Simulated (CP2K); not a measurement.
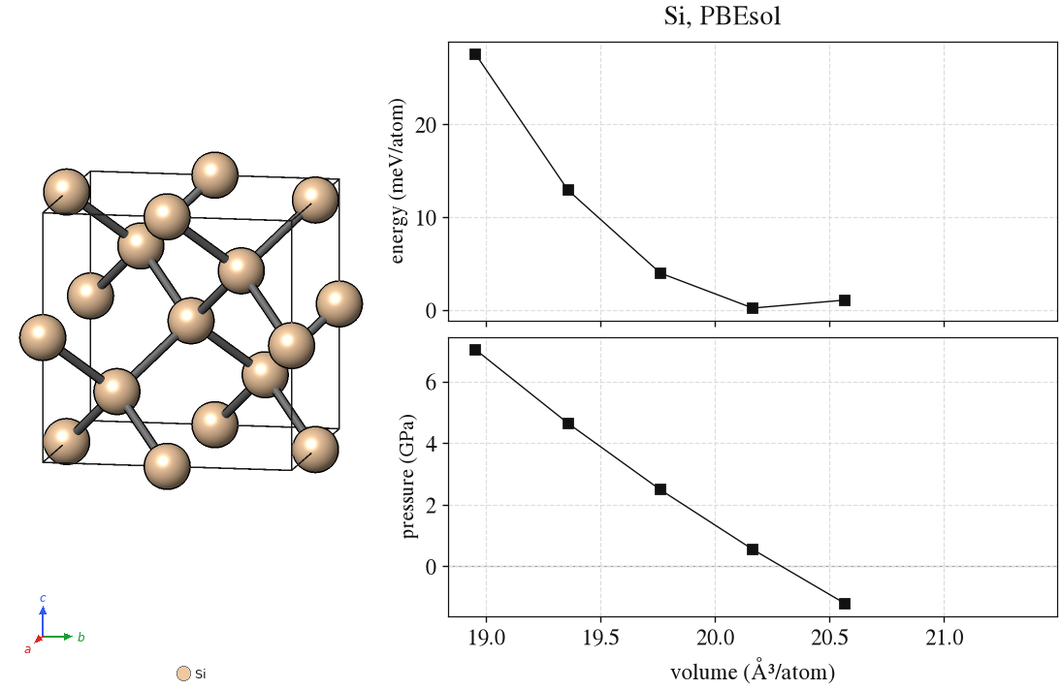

The picture above shows the energy and pressure against volume for Si, space group Fd-3m (No. 227). The conventional cell is drawn beside the plot.

Structure:
```xyz
2
Lattice="3.8493 0.0000 0.0000 1.9246 3.3336 0.0000 1.9246 1.1112 3.1429" Properties=species:S:1:pos:R:3 pbc="T T T"
Si    3.8493    2.2224    1.5715
Si    5.7739    3.3336    2.3572
```

Method: DFT in Gaussian orbitals with a plane-wave density, no spin polarisation; energies at scaled volumes of the given cell, shape and fractions fixed, counted from the fit's minimum, third-order Birch-Murnaghan fit (CP2K 2026.2). Level: PBEsol.

- k mesh: 8×8×8
- occupations: Fermi–Dirac
- smearing width: 0.05 eV
- potentials: GTH PBE with UZH TZVP basis
- density cutoff: 6123 eV
- program settings: ngrids 5, basis sets Si TZVP-MOLOPT-PBE-GTH-q4, cutoff ry 450 Ry, rel cutoff ry 60 Ry

The points at volume 20.97 Å³/atom and 21.37 Å³/atom are left out of the plot. What values does the calculation give there?

```json
{"volume (Å³/atom)": "20.97", "energy (meV/atom)": "6.13", "pressure (GPa)": "-2.79"}
{"volume (Å³/atom)": "21.37", "energy (meV/atom)": "14.97", "pressure (GPa)": "-4.21"}
```

Run time: the PBEsol equation of state behind this (2 atoms in its input) took 2.4 min of wall time on 2 threads of Arm Neoverse V1. The host was shared with other jobs, which can slow a run.
